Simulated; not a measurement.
## Single-point calculation, with input and output: H4SeS

H4SeS, SMILES S.[SeH2], computed with RKS PBE0-D4/def2-TZVPPD.

The geometry is a complex of two molecules. The geometry comes from this level: PBE0-D4/def2-TZVP.

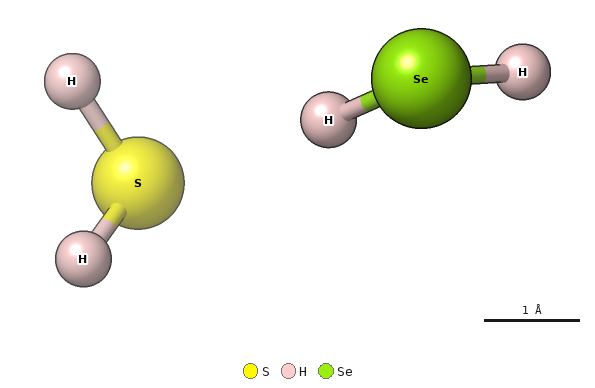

*The input geometry (ball-and-stick view, seen at a tilt).*

**The input**
```yaml
crystal:
  periodic: [false, false, false]
  atoms:
    - {symbol: S, position_ang: [-0.112128, -0.981934, -1.590467]}
    - {symbol: H, position_ang: [-0.726039, 0.041754, -2.203156]}
    - {symbol: H, position_ang: [1.105885, -0.486988, -1.858195]}
    - {symbol: Se, position_ang: [0.022645, 1.139404, 2.008499]}
    - {symbol: H, position_ang: [-0.201319, -0.036099, 2.856290]}
    - {symbol: H, position_ang: [-0.089144, 0.323863, 0.786928]}
basis:
  gaussian: {orbitals: "def2-TZVPPD.json"}
hamiltonian: {xc: pbe0, dispersion: d4}
output: {orbitals: {seedname: orbitals}}
```

Run as:
```bash
dft run in.yaml --threads 2 --pin off --events-out ev --progress --plain --max-ram 5222MiB
```

**Output**
```
Functional definition: PBE0
  name "PBE0"
  cite "Adamo & Barone, J. Chem. Phys. 110, 6158 (1999) doi:10.1063/1.478522"
  cite "Perdew, Burke & Ernzerhof, Phys. Rev. Lett. 77, 3865 (1996) doi:10.1103/PhysRevLett.77.3865"
  parent pbe
  parameter a = 0.25
  parameter kappa = 0.804
  parameter beta = 0.06672455060314922
  exchange = (1 - a)*pbe_x(kappa = kappa, mu = beta*pi^2/3) + a*exact_x
  correlation = pbe_c(beta = beta)
1045 factors; their error is unknown
mean field evaluation 1: about -76238.0735 eV, gradient 1.4e1 eV
mean field evaluation 2: about -76238.3465 eV, gradient 1.1e1 eV
mean field evaluation 4: about -76238.6188 eV, gradient 3.2e-1 eV
mean field evaluation 8: about -76238.9342 eV, gradient 4.9e-2 eV
mean field -76238.93421799 eV, -2801.7291559053 hartree, gradient 3.0e-5 eV, S^2 0.000000; 0 other end points of the search recorded, 0 dependent functions left out
reference -76238.93426786 eV, -2801.7291577381 hartree; 27, 27 occupied and 149, 149 virtual orbitals, 1045 factors
Total energy: -76238.99274858 eV, -2801.7313068650 hartree
```

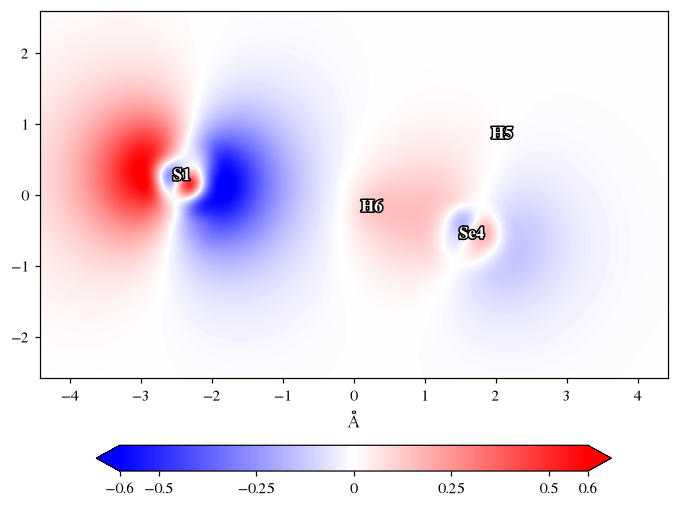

*One frontier orbital on the plane of atoms H5, Se4 and H6 (values in Å⁻³ᐟ²; the overall sign is arbitrary).*

The HOMO−1, at −7.82 eV.

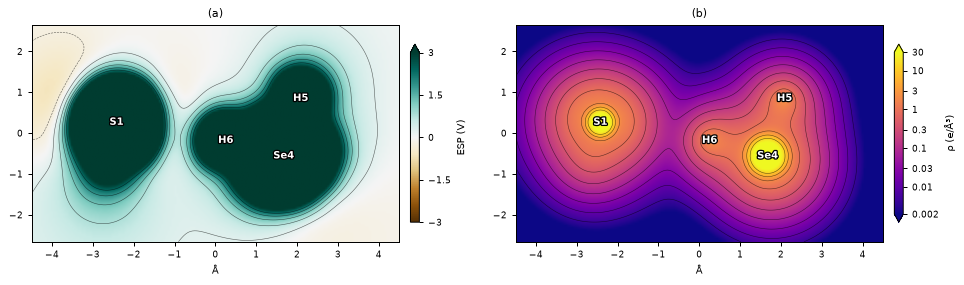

*(a) electrostatic potential; (b) electron density on the plane of atoms H5, Se4 and H6.*

The section cuts through S, Se and H sites. Se–H (1.47 Å): ρ at the midpoint is about 1.4 e/Å³, with its minimum of 1.2 e/Å³ about 0.9 Å from Se.

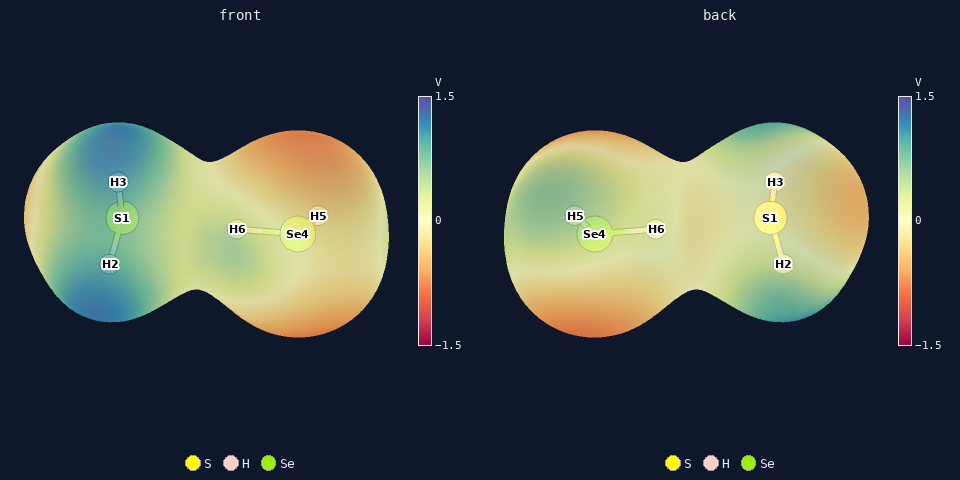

*The electrostatic potential painted on the density surface at 0.001 e/bohr³, seen face on and from behind; the colour scale runs from red (negative) to blue (positive).*

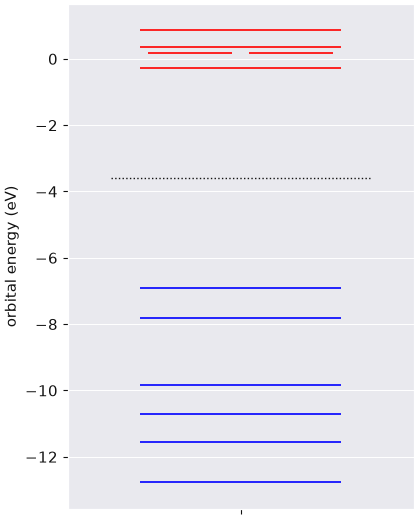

*Orbital energies near the frontier; the dotted line parts filled from empty levels, and levels within 0.02 eV of each other stand side by side.*

Highest filled −6.90 eV, lowest empty −0.29 eV, 6.61 eV apart.

**Summary**

| quantity | value |
| --- | --- |
| outcome | converged |
| total energy | −76238.9927 eV |
| mean-field energy | −76238.9343 eV |
| dispersion energy | −0.0585 eV |
| SCF solution under orbital rotations | stable |
| HOMO | −6.90 eV |
| LUMO | −0.29 eV |
| hardware | 2 threads of Arm Neoverse V1, 23 GiB of memory available, shared host |
| wall time | 2.4 s (CPU time 4.6 s) |
| peak memory | 0.37 GiB |
